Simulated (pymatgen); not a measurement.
# SeO₂: X-ray and neutron lines compared

SeO₂ (space group Pmc2₁, No. 26), with a = 5.072 Å, b = 4.470 Å and c = 7.531 Å. The two patterns below are simulations from the same structure, for Cu Kα radiation (1.5418 Å) and neutrons of 1.225 Å (without magnetic scattering). The axis Q = 4π sin θ/λ doesn’t depend on the wavelength, so lines of the same planes stand at the same place.

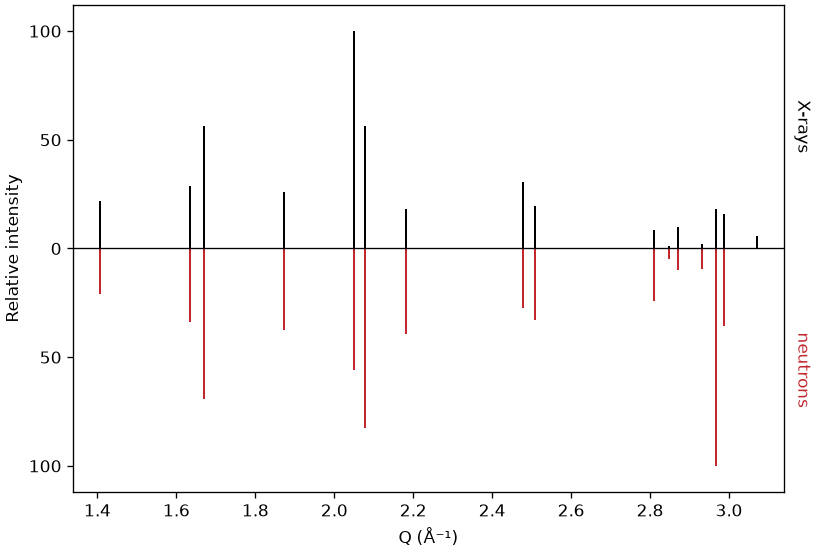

In the range that both cover, (111) (d = 3.064 Å) is the strongest line with X-rays and (211) (d = 2.117 Å) with neutrons. (211) goes from 18 % with X-rays to 100 % with neutrons. (111) goes from 100 % with X-rays to 56 % with neutrons. X-rays scatter from electrons, so Se with 34 of them outweighs O with 8, and the atoms' scattering falls off towards high Q. Neutrons scatter from nuclei, without such a fall-off, and with scattering lengths that have nothing to do with the number of electrons: 8.0 fm for Se and 5.8 fm for O. Both patterns are scaled to their strongest line in the range shown; lines under about 1 % are missing.

Measured cost of the runs behind these results (pymatgen, SeO2), all on 1 thread of Arm Neoverse V1, shared host:

| run | wall time |
| --- | --- |
| X-ray powder pattern | 1.4 s |
| neutron powder pattern | 1.6 s |
